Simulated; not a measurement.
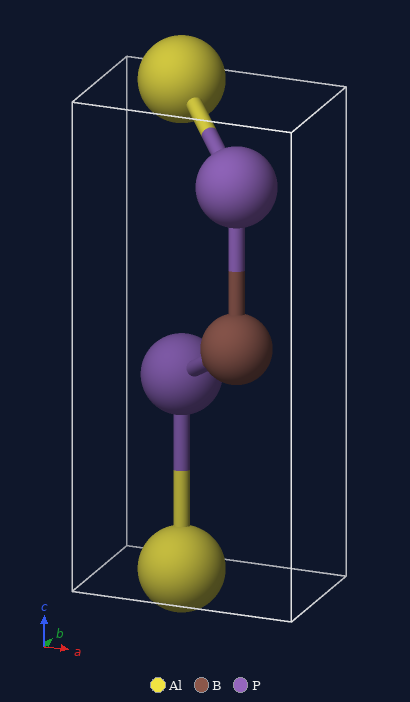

Crystal structure, ball-and-stick style, seen slightly off an axis. The conventional unit cell is drawn as a box. Cell: a = 3.52 Å, b = 3.52 Å, c = 6.02 Å, α = 90.00°, β = 90.00°, γ = 120.00°.

Starting structure: a structure type filled with these elements by a generator (whether the compound takes this form wasn't checked). Earlier steps of the study may have refined or changed the cell and positions. A calculation with the program used it as input.

### Describe the arrangement of the atoms.

The solid is AlBP₂. It is primitive hexagonal, space group P3m1 (No. 156). With Z = 1, the cell contains 1 Al, 1 B, 2 P. About every Al there are four P in a distorted tetrahedral arrangement at about 2.3 to 2.4 Å. Each B atom is coordinated by four P in a distorted tetrahedral arrangement at about 2.0 to 2.1 Å. P takes two kinds of site: 1b with three B and one Al in a distorted tetrahedral arrangement (about 2.1 Å to B, 2.4 Å to Al); 1c with three Al and one B in a distorted tetrahedral arrangement (about 2.3 Å to Al, 2.0 Å to B). The bonds build a three-dimensional framework.

Setup: DFT PBE, scalar-relativistic, plane waves, PAW; cutoff 420 eV, a 12×12×6 sampling of the Brillouin zone, Gaussian smearing of 0.02 eV, no spin polarisation.

### Classify it as metallic or gapped, with the value.

A semiconductor at this level, with a gap of 0.51 eV, indirect.

### How charged are the atoms, by the Bader scheme?

Al +2.12 e; B +0.41 e; P -1.74 to -0.79 e.

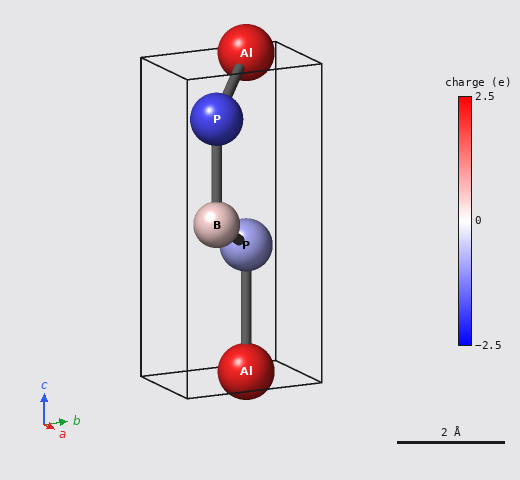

The atoms coloured by those charges. The run's cell of 4 atoms is drawn.

### Are forces and stress small enough to call this relaxed?

Yes. The largest force is 0.01 eV/Å. The pressure is 0.0 GPa, close to zero.

The PBE single point behind this (4 atoms in its input) took 2.4 min of wall time on one thread of AMD EPYC 7R43 (Zen 3), with a peak memory of 0.5 GiB. Command: `dft run input.yaml --threads 1 --pin off --max-ram 2560MiB --backend cpu --events-out ev --progress --plain --runs-dir out`. The host was shared, and the program was a development build.
